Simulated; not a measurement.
## Run report: C$_{2}$H$_{5}$F$_{2}$InO, molecular dynamics

The run: molecular dynamics of C$_{2}$H$_{5}$F$_{2}$InO, SMILES CC[O][In]([F])[F]. Method and program: RKS revPBE/def2-SVP.

The geometry comes from this level: PBE0-D4/def2-TZVP. Figures and captions count atoms from 1; the log counts them from 0 in places.

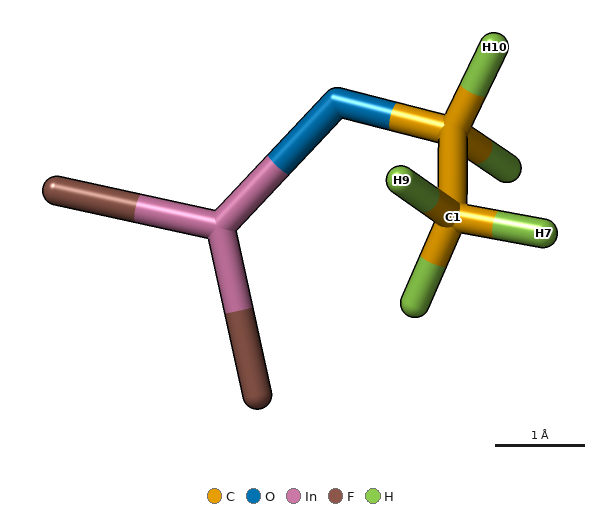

Figure 1. The starting structure (stick view, seen at a tilt; atoms are numbered from 1 in the order of the input). Sticks mark near contacts. Bond lengths as drawn: C–C 1.51 Å, C–H 1.09 to 1.10 Å, C–O 1.42 Å, F–In 1.93 to 1.94 Å and In–O 1.96 Å.

### Input
```yaml
crystal:
  periodic: [false, false, false]
  atoms:
    - {symbol: C, position_ang: [-0.117290, -1.206939, 0.587265]}
    - {symbol: C, position_ang: [1.079859, -0.345511, 0.257537]}
    - {symbol: O, position_ang: [0.786794, 1.040089, 0.241833]}
    - {symbol: In, position_ang: [-0.743464, 1.725542, -0.765526]}
    - {symbol: F, position_ang: [-1.793342, 0.657235, -1.996186]}
    - {symbol: F, position_ang: [-1.310384, 3.562408, -0.651776]}
    - {symbol: H, position_ang: [0.162922, -2.262023, 0.643120]}
    - {symbol: H, position_ang: [-0.888682, -1.121124, -0.188593]}
    - {symbol: H, position_ang: [-0.546424, -0.917752, 1.549931]}
    - {symbol: H, position_ang: [1.854266, -0.473286, 1.022336]}
    - {symbol: H, position_ang: [1.515745, -0.658641, -0.699942]}
basis:
  gaussian: {orbitals: def2-SVP}
hamiltonian: {xc: {name: revPBE}}
md: {timestep: 0.5 fs, n_steps: 30, ensemble: nve, temperature: 700, initial_velocities: maxwell_boltzmann, seed: 39}
```

Machine: 4 threads of Arm Neoverse V2, 23 GiB of memory available, shared host.

Command:
```bash
dft run in.yaml --threads 4 --pin off --events-out ev --progress --plain --max-ram 11315MiB
```

### Log
```
Functional definition: revPBE
  name "revPBE"
  cite "Zhang & Yang, Phys. Rev. Lett. 80, 890 (1998) doi:10.1103/PhysRevLett.80.890"
  cite "Perdew, Burke & Ernzerhof, Phys. Rev. Lett. 77, 3865 (1996) doi:10.1103/PhysRevLett.77.3865"
  parameter kappa = 1.245
  parameter beta = 0.06672455060314922
  exchange = pbe_x(kappa = kappa, mu = beta*pi^2/3)
  correlation = pbe_c(beta = beta)
1361 factors; their error is unknown
mean field evaluation 1: about -14787.4549 eV, gradient 8.4e1 eV
mean field evaluation 2: about -14697.8594 eV, gradient 2.0e2 eV
mean field evaluation 4: about -14801.7021 eV, gradient 1.5e1 eV
mean field evaluation 8: about -14802.0834 eV, gradient 3.6e-1 eV
mean field evaluation 16: about -14802.0300 eV, gradient 2.2e-3 eV
mean field -14802.03001117 eV, -543.9645697344 hartree, gradient 9.8e-6 eV, S^2 0.000000; 0 other end points of the search recorded, 0 dependent functions left out
the calculation of the forces begins
reference -14802.03007649 eV, -543.9645721346 hartree; 32, 32 occupied and 89, 89 virtual orbitals, 1361 factors
md step     0: t =     0.00 fs  T =   700.0 K  F+E_penalty+E_count = -14802.03001117 eV  E_kin = 0.814338 eV  conserved = -14801.21567318 eV  (30 SCF iters)
these checks for a lower state are left out or cut short: starts, cluster_reference, orbital_swaps, neighbouring_geometries, increment
1361 factors; their error is unknown
mean field -14802.02054617 eV, -543.9642219020 hartree, gradient 6.3e-6 eV, S^2 0.000000; 0 other end points of the search recorded, 0 dependent functions left out
the calculation of the forces begins
reference -14802.02061142 eV, -543.9642242999 hartree; 32, 32 occupied and 89, 89 virtual orbitals, 1361 factors
md step     1: t =     0.50 fs  T =   692.1 K  F+E_penalty+E_count = -14802.02054617 eV  E_kin = 0.805106 eV  conserved = -14801.21544051 eV  (34 SCF iters)
[... from here on the SCF iterations and repeated set-up lines of each step are left out, up to the last step ...]
md step     2: t =     1.00 fs  T =   672.1 K  F+E_penalty+E_count = -14801.99694189 eV  E_kin = 0.781920 eV  conserved = -14801.21502143 eV  (32 SCF iters)
md step     3: t =     1.50 fs  T =   645.5 K  F+E_penalty+E_count = -14801.96554010 eV  E_kin = 0.750942 eV  conserved = -14801.21459850 eV  (33 SCF iters)
md step     4: t =     2.00 fs  T =   617.6 K  F+E_penalty+E_count = -14801.93278897 eV  E_kin = 0.718457 eV  conserved = -14801.21433206 eV  (35 SCF iters)
md step     5: t =     2.50 fs  T =   591.9 K  F+E_penalty+E_count = -14801.90282339 eV  E_kin = 0.688549 eV  conserved = -14801.21427489 eV  (35 SCF iters)
md step     6: t =     3.00 fs  T =   569.3 K  F+E_penalty+E_count = -14801.87661981 eV  E_kin = 0.662258 eV  conserved = -14801.21436132 eV  (35 SCF iters)
md step     7: t =     3.50 fs  T =   548.8 K  F+E_penalty+E_count = -14801.85290857 eV  E_kin = 0.638437 eV  conserved = -14801.21447191 eV  (35 SCF iters)
md step     8: t =     4.00 fs  T =   529.0 K  F+E_penalty+E_count = -14801.82994006 eV  E_kin = 0.615426 eV  conserved = -14801.21451380 eV  (34 SCF iters)
md step     9: t =     4.50 fs  T =   509.3 K  F+E_penalty+E_count = -14801.80692108 eV  E_kin = 0.592461 eV  conserved = -14801.21445979 eV  (34 SCF iters)
md step    10: t =     5.00 fs  T =   490.1 K  F+E_penalty+E_count = -14801.78448384 eV  E_kin = 0.570141 eV  conserved = -14801.21434306 eV  (35 SCF iters)
md step    11: t =     5.50 fs  T =   472.8 K  F+E_penalty+E_count = -14801.76427440 eV  E_kin = 0.550058 eV  conserved = -14801.21421594 eV  (35 SCF iters)
md step    12: t =     6.00 fs  T =   459.1 K  F+E_penalty+E_count = -14801.74820171 eV  E_kin = 0.534085 eV  conserved = -14801.21411697 eV  (36 SCF iters)
md step    13: t =     6.50 fs  T =   450.3 K  F+E_penalty+E_count = -14801.73785680 eV  E_kin = 0.523802 eV  conserved = -14801.21405480 eV  (36 SCF iters)
md step    14: t =     7.00 fs  T =   447.3 K  F+E_penalty+E_count = -14801.73435238 eV  E_kin = 0.520338 eV  conserved = -14801.21401463 eV  (36 SCF iters)
md step    15: t =     7.50 fs  T =   450.9 K  F+E_penalty+E_count = -14801.73849671 eV  E_kin = 0.524518 eV  conserved = -14801.21397919 eV  (35 SCF iters)
md step    16: t =     8.00 fs  T =   461.6 K  F+E_penalty+E_count = -14801.75097429 eV  E_kin = 0.537016 eV  conserved = -14801.21395812 eV  (36 SCF iters)
md step    17: t =     8.50 fs  T =   479.8 K  F+E_penalty+E_count = -14801.77214464 eV  E_kin = 0.558147 eV  conserved = -14801.21399813 eV  (32 SCF iters)
md step    18: t =     9.00 fs  T =   504.7 K  F+E_penalty+E_count = -14801.80133388 eV  E_kin = 0.587176 eV  conserved = -14801.21415763 eV  (35 SCF iters)
md step    19: t =     9.50 fs  T =   534.3 K  F+E_penalty+E_count = -14801.83598769 eV  E_kin = 0.621530 eV  conserved = -14801.21445746 eV  (36 SCF iters)
md step    20: t =    10.00 fs  T =   564.4 K  F+E_penalty+E_count = -14801.87142332 eV  E_kin = 0.656585 eV  conserved = -14801.21483846 eV  (36 SCF iters)
md step    21: t =    10.50 fs  T =   590.2 K  F+E_penalty+E_count = -14801.90176714 eV  E_kin = 0.686596 eV  conserved = -14801.21517157 eV  (35 SCF iters)
md step    22: t =    11.00 fs  T =   607.4 K  F+E_penalty+E_count = -14801.92190561 eV  E_kin = 0.706581 eV  conserved = -14801.21532459 eV  (36 SCF iters)
md step    23: t =    11.50 fs  T =   613.9 K  F+E_penalty+E_count = -14801.92945930 eV  E_kin = 0.714216 eV  conserved = -14801.21524327 eV  (36 SCF iters)
md step    24: t =    12.00 fs  T =   610.8 K  F+E_penalty+E_count = -14801.92558910 eV  E_kin = 0.710600 eV  conserved = -14801.21498940 eV  (34 SCF iters)
md step    25: t =    12.50 fs  T =   601.2 K  F+E_penalty+E_count = -14801.91408399 eV  E_kin = 0.699379 eV  conserved = -14801.21470507 eV  (34 SCF iters)
md step    26: t =    13.00 fs  T =   588.6 K  F+E_penalty+E_count = -14801.89925285 eV  E_kin = 0.684727 eV  conserved = -14801.21452584 eV  (35 SCF iters)
md step    27: t =    13.50 fs  T =   575.4 K  F+E_penalty+E_count = -14801.88389123 eV  E_kin = 0.669387 eV  conserved = -14801.21450375 eV  (35 SCF iters)
md step    28: t =    14.00 fs  T =   562.1 K  F+E_penalty+E_count = -14801.86846098 eV  E_kin = 0.653869 eV  conserved = -14801.21459186 eV  (36 SCF iters)
md step    29: t =    14.50 fs  T =   547.6 K  F+E_penalty+E_count = -14801.85172921 eV  E_kin = 0.637036 eV  conserved = -14801.21469302 eV  (36 SCF iters)
these checks for a lower state are left out or cut short: starts, cluster_reference, orbital_swaps, neighbouring_geometries, increment
1361 factors; their error is unknown
mean field -14801.83218502 eV, -543.9572997571 hartree, gradient 8.2e-6 eV, S^2 0.000000; 0 other end points of the search recorded, 0 dependent functions left out
the calculation of the forces begins
reference -14801.83225042 eV, -543.9573021608 hartree; 32, 32 occupied and 89, 89 virtual orbitals, 1361 factors
1361 factors; their error is unknown
mean field evaluation 256: about -14676.7844 eV, gradient 2.1e2 eV
mean field -14801.83218502 eV, -543.9572997571 hartree, gradient 1.4e-5 eV, S^2 0.000000; 1 other end points of the search recorded, 0 dependent functions left out
the calculation of the forces begins
reference -14801.83225042 eV, -543.9573021608 hartree; 32, 32 occupied and 89, 89 virtual orbitals, 1361 factors
md step    30: t =    15.00 fs  T =   530.8 K  F+E_penalty+E_count = -14801.83218502 eV  E_kin = 0.617458 eV  conserved = -14801.21472678 eV  (32 SCF iters)
```

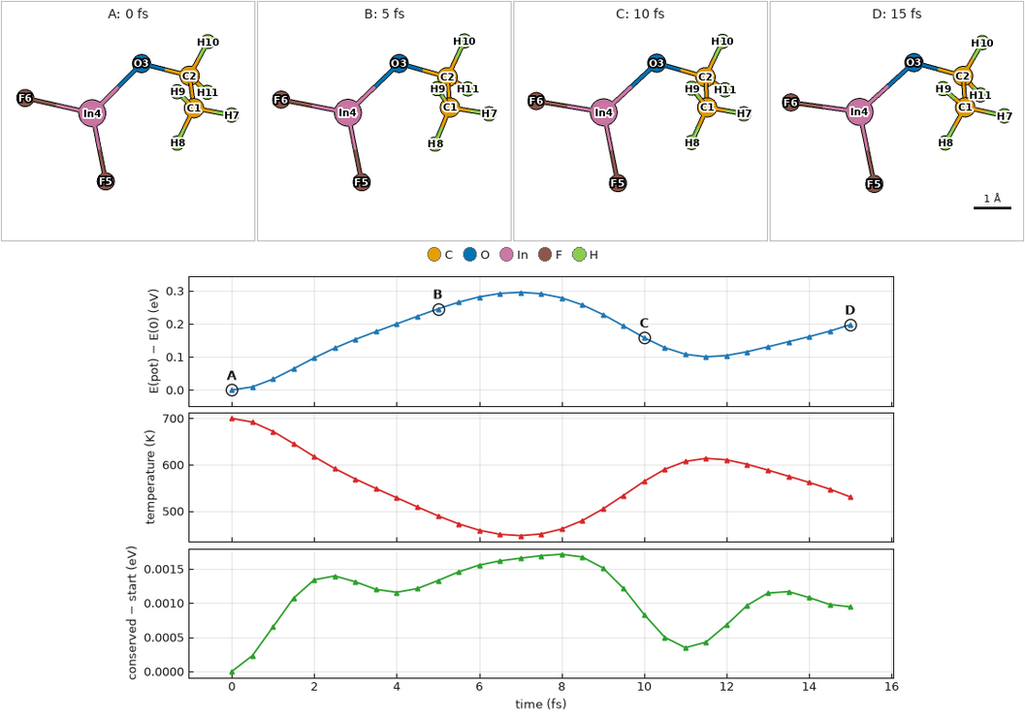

Figure 2. Frames of the molecular dynamics (ball-and-stick, seen at a tilt) above the curves, on which the letters mark them. The trajectory kept here has 31 frames over 15 fs. The temperature starts at 700 K, ranges from 447 to 700 K and averages 551 K over the second half. The potential energy ends 0.198 eV above its first value. The conserved quantity stays within 0.0017 eV. After an unweighted best fit of the last frame on the first, the root-mean-square displacement is 0.12 Å.

```
Total energy: -14801.83225042 eV, -543.9573021608 hartree
Atom 0 at    -0.091754    -1.282743     0.644007 Å, force    -0.386618    -0.948915    -0.661836 eV/Å
Atom 1 at     1.154154    -0.468620     0.232071 Å, force    -1.790256    -0.149063    -0.326660 eV/Å
Atom 2 at     0.794819     0.911579     0.342104 Å, force     0.345272     0.829381    -0.586920 eV/Å
Atom 3 at    -0.718325     1.774691    -0.773048 Å, force     0.012787    -1.843435    -0.347293 eV/Å
Atom 4 at    -1.868806     0.613504    -2.017052 Å, force     0.637153     0.540405     0.601791 eV/Å
Atom 5 at    -1.458188     3.563038    -0.695906 Å, force    -0.140785     0.761964     0.095052 eV/Å
Atom 6 at     0.144221    -2.410435     0.716366 Å, force    -0.460063     1.215020     0.285127 eV/Å
Atom 7 at    -0.980339    -1.163449    -0.062489 Å, force     0.925566    -0.157358    -0.021570 eV/Å
Atom 8 at    -0.490522    -0.799265     1.560795 Å, force     0.296891    -0.619730     0.427923 eV/Å
Atom 9 at     1.912331    -0.639909     1.008856 Å, force     0.571318     0.044286     0.104901 eV/Å
Atom 10 at     1.539740    -0.795961    -0.779020 Å, force    -0.011264     0.327446     0.429484 eV/Å
Dipole moment:     0.457009    -0.269748     0.212193 e Å
```

### Trajectory as extended XYZ (Å, eV, eV/Å), 9 of the 31 frames kept, from step=0 to step=30
```
11
Properties=species:S:1:pos:R:3:forces:R:3 step=0 time_fs=0.0 energy=-14802.03001 temperature=700.0
C    -0.1173   -1.2069    0.5873    0.0844  -0.0725  -0.0192
C     1.0799   -0.3455    0.2575   -0.2166   0.1071  -0.0399
O     0.7868    1.0401    0.2418    0.9007   0.1901   0.6741
In   -0.7435    1.7255   -0.7655   -0.0681   0.0333  -0.0575
F    -1.7933    0.6572   -1.9962   -0.6275  -0.6381  -0.7200
F    -1.3104    3.5624   -0.6518   -0.3192   1.1051   0.0834
H     0.1629   -2.2620    0.6431    0.1109  -0.5768   0.0456
H    -0.8887   -1.1211   -0.1886   -0.3709   0.0446  -0.3628
H    -0.5464   -0.9178    1.5499   -0.2428   0.1296   0.5013
H     1.8543   -0.4733    1.0223    0.4545  -0.0904   0.4042
H     1.5157   -0.6586   -0.6999    0.2945  -0.2320  -0.5091
11
Properties=species:S:1:pos:R:3:forces:R:3 step=4 time_fs=2.0 energy=-14801.93279 temperature=617.6
C    -0.1159   -1.1980    0.5994    0.4490  -2.2834  -1.4010
C     1.0816   -0.3688    0.2451   -0.0309   0.5264  -0.1395
O     0.7841    1.0183    0.2567    0.6810   0.4113   0.3105
In   -0.7403    1.7335   -0.7663    0.0799  -0.5449  -0.1221
F    -1.8028    0.6524   -1.9980   -0.4437  -0.4734  -0.5228
F    -1.3271    3.5525   -0.6584   -0.4080   1.3848   0.1017
H     0.1655   -2.3022    0.6899   -0.1727   0.7596  -0.2976
H    -0.8652   -1.1344   -0.2328   -0.1068   0.0097   0.4907
H    -0.4969   -0.9697    1.5727   -0.7492   0.6889   1.0485
H     1.8455   -0.4646    0.9992    0.8767  -0.2612   0.9836
H     1.5897   -0.6696   -0.6894   -0.1755  -0.2179  -0.4521
11
Properties=species:S:1:pos:R:3:forces:R:3 step=8 time_fs=4.0 energy=-14801.82994 temperature=529.0
C    -0.1133   -1.1959    0.6076    0.0526  -2.9005  -0.7859
C     1.0835   -0.3905    0.2324    1.2748   0.6966   0.4522
O     0.7830    0.9975    0.2723    0.5137   0.5286  -0.0390
In   -0.7372    1.7412   -0.7671    0.1852  -1.0544  -0.1900
F    -1.8131    0.6467   -2.0008   -0.2461  -0.2974  -0.3132
F    -1.3446    3.5454   -0.6648   -0.4769   1.5841   0.1143
H     0.1622   -2.3166    0.7258   -0.2112   1.0703  -0.5055
H    -0.8465   -1.1471   -0.2595   -0.0525   0.0188   0.9981
H    -0.4735   -0.9971    1.6297   -0.4786   0.6975  -0.1177
H     1.8666   -0.4655    1.0098    0.2017  -0.2851   0.3681
H     1.6566   -0.6885   -0.6949   -0.7625  -0.0586   0.0186
11
Properties=species:S:1:pos:R:3:forces:R:3 step=11 time_fs=5.5 energy=-14801.76427 temperature=472.8
C    -0.1111   -1.2003    0.6120   -0.1634  -2.4663   0.1538
C     1.0874   -0.4053    0.2237    2.0328   0.7812   1.1399
O     0.7830    0.9827    0.2840    0.4337   0.5779  -0.2711
In   -0.7347    1.7468   -0.7677    0.2386  -1.3698  -0.2365
F    -1.8212    0.6420   -2.0033   -0.0971  -0.1644  -0.1551
F    -1.3584    3.5422   -0.6695   -0.5084   1.6655   0.1196
H     0.1546   -2.3018    0.7406   -0.0873   0.5731  -0.5054
H    -0.8341   -1.1561   -0.2558   -0.2490   0.0564   0.9279
H    -0.4687   -1.0001    1.6725   -0.1731   0.5867  -1.1198
H     1.8892   -0.4733    1.0284   -0.4093  -0.2744  -0.2816
H     1.6891   -0.7045   -0.6998   -1.0177   0.0339   0.2283
11
Properties=species:S:1:pos:R:3:forces:R:3 step=15 time_fs=7.5 energy=-14801.73850 temperature=450.9
C    -0.1086   -1.2127    0.6183   -0.0463  -1.0105   0.8104
C     1.0981   -0.4229    0.2156    1.8875   0.8182   1.8690
O     0.7840    0.9642    0.2990    0.3658   0.6654  -0.5180
In   -0.7314    1.7538   -0.7687    0.2810  -1.6896  -0.2845
F    -1.8322    0.6354   -2.0070    0.0936   0.0094   0.0473
F    -1.3777    3.5408   -0.6755   -0.5144   1.6699   0.1212
H     0.1426   -2.2676    0.7442    0.2186  -0.8397  -0.2973
H    -0.8273   -1.1661   -0.2220   -0.6752   0.1289   0.3700
H    -0.4676   -0.9849    1.6916    0.0249   0.4425  -1.5237
H     1.9052   -0.4927    1.0431   -0.6906  -0.2467  -0.6809
H     1.6988   -0.7248   -0.6994   -0.9450   0.0522   0.0865
11
Properties=species:S:1:pos:R:3:forces:R:3 step=19 time_fs=9.5 energy=-14801.83599 temperature=534.3
C    -0.1062   -1.2284    0.6270    0.3752  -0.0871   0.3176
C     1.1147   -0.4379    0.2133    0.5466   0.7561   2.0801
O     0.7858    0.9474    0.3127    0.3209   0.8031  -0.6697
In   -0.7281    1.7602   -0.7697    0.2840  -1.8908  -0.3154
F    -1.8429    0.6288   -2.0106    0.2675   0.1749   0.2310
F    -1.3980    3.5428   -0.6813   -0.4731   1.5525   0.1177
H     0.1385   -2.2638    0.7365    0.3253  -1.5982  -0.0599
H    -0.8457   -1.1712   -0.1739   -0.8204   0.1693  -0.1526
H    -0.4664   -0.9525    1.6559   -0.0459   0.3617  -0.7245
H     1.8968   -0.5216    1.0338   -0.2773  -0.2104  -0.3988
H     1.6736   -0.7434   -0.6969   -0.5028  -0.0312  -0.4255
11
Properties=species:S:1:pos:R:3:forces:R:3 step=22 time_fs=11.0 energy=-14801.92191 temperature=607.4
C    -0.1036   -1.2407    0.6343    0.6876  -0.6998  -0.7738
C     1.1284   -0.4475    0.2158   -0.7930   0.6464   1.5961
O     0.7877    0.9360    0.3220    0.3045   0.8978  -0.7093
In   -0.7255    1.7647   -0.7705    0.2514  -1.9632  -0.3301
F    -1.8506    0.6241   -2.0130    0.3846   0.2910   0.3526
F    -1.4139    3.5464   -0.6854   -0.4102   1.3919   0.1128
H     0.1429   -2.2982    0.7286    0.0666  -0.8099   0.0319
H    -0.8792   -1.1709   -0.1401   -0.4578   0.1263  -0.1923
H    -0.4666   -0.9189    1.6097   -0.2350   0.3820   0.4225
H     1.8830   -0.5486    1.0164    0.3852  -0.1987   0.1783
H     1.6409   -0.7578   -0.7043   -0.1840  -0.0637  -0.6889
11
Properties=species:S:1:pos:R:3:forces:R:3 step=26 time_fs=13.0 energy=-14801.89925 temperature=588.6
C    -0.0984   -1.2593    0.6415    0.4940  -1.6208  -1.6292
C     1.1443   -0.4586    0.2233   -1.9750   0.3417   0.3182
O     0.7909    0.9227    0.3328    0.3146   0.9270  -0.6737
In   -0.7219    1.7700   -0.7717    0.1553  -1.9567  -0.3430
F    -1.8603    0.6184   -2.0155    0.5220   0.4293   0.4910
F    -1.4357    3.5536   -0.6908   -0.2897   1.1031   0.1046
H     0.1497   -2.3658    0.7195   -0.3475   0.6836   0.1564
H    -0.9364   -1.1669   -0.1007    0.3703  -0.0179  -0.0158
H    -0.4749   -0.8617    1.5645   -0.2435   0.1942   1.2256
H     1.8796   -0.5913    1.0010    1.0440  -0.1696   0.7083
H     1.5913   -0.7787   -0.7358   -0.0443   0.0860  -0.3424
11
Properties=species:S:1:pos:R:3:forces:R:3 step=30 time_fs=15.0 energy=-14801.83218 temperature=530.8
C    -0.0918   -1.2827    0.6440   -0.3866  -0.9489  -0.6618
C     1.1542   -0.4686    0.2321   -1.7903  -0.1491  -0.3267
O     0.7948    0.9116    0.3421    0.3453   0.8294  -0.5869
In   -0.7183    1.7747   -0.7730    0.0128  -1.8434  -0.3473
F    -1.8688    0.6135   -2.0171    0.6372   0.5404   0.6018
F    -1.4582    3.5630   -0.6959   -0.1408   0.7620   0.0951
H     0.1442   -2.4104    0.7164   -0.4601   1.2150   0.2851
H    -0.9803   -1.1634   -0.0625    0.9256  -0.1574  -0.0216
H    -0.4905   -0.7993    1.5608    0.2969  -0.6197   0.4279
H     1.9123   -0.6399    1.0089    0.5713   0.0443   0.1049
H     1.5397   -0.7960   -0.7790   -0.0113   0.3274   0.4295
```

### Summary

| quantity | value |
| --- | --- |
| outcome | finished |
| mean temperature over the second half | 551 K |
| trajectory | 30 steps, 15 fs |
| ensemble | nve |
| temperature in the input | 700 K |
| time step | 0.5 fs |
| potential energy (last step) | −14801.8323 eV |
| SCF solution under orbital rotations (last step) | stable |
| largest force (length of the vector) (last step) | 1.876 eV/Å |
| dipole moment (last step) | 2.75 D |
| wall time | 41 s (CPU time 2.5 min) |
| peak memory | 0.17 GiB |

So short a trajectory is not equilibrated.
